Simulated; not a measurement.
# Structure of Al₂ZnS₄

Al₂ZnS₄ in the cubic space group Fd3̄m, a = 9.974 Å. Cell and atoms were relaxed with PBEsol.

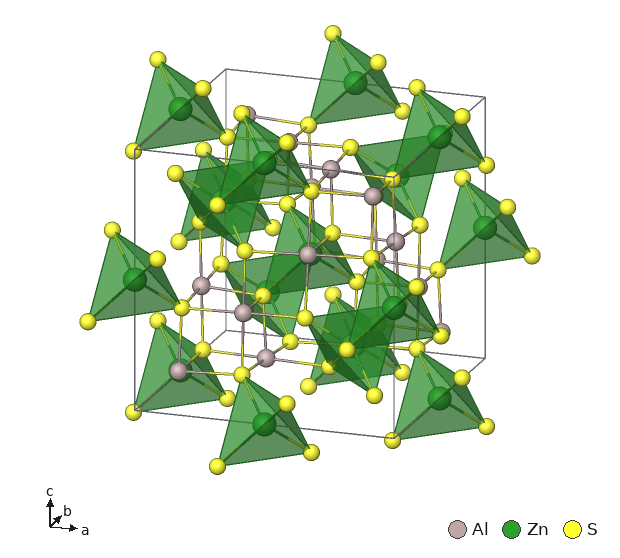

The Zn atoms sit inside the shaded polyhedra. The frame is the conventional cell. Atoms beyond the cell are drawn where they complete the neighbours of those inside.

Each Al has six S neighbours, 2.41 Å away, at the corners of an octahedron. Each Zn has four S neighbours, 2.32 Å away, at the corners of a regular tetrahedron. The AlS₆ octahedra share edges with one another. No two ZnS₄ tetrahedra have an atom in common. Each S is bound to three Al and one Zn. Taken together, the bonds run through the whole crystal in three dimensions.

The conventional cell holds 8 formula units in 992.2 Å³, which makes a density of 3.31 g/cm³. Whether Al₂ZnS₄ takes this structure at room conditions isn't tested here.

Measured cost: 6.3 s on 4 threads of Arm Neoverse V2, shared host (cell relaxation, PBEsol, Al2ZnS4, 14 atoms, k-mesh 5×5×5, cutoff 420 eV).
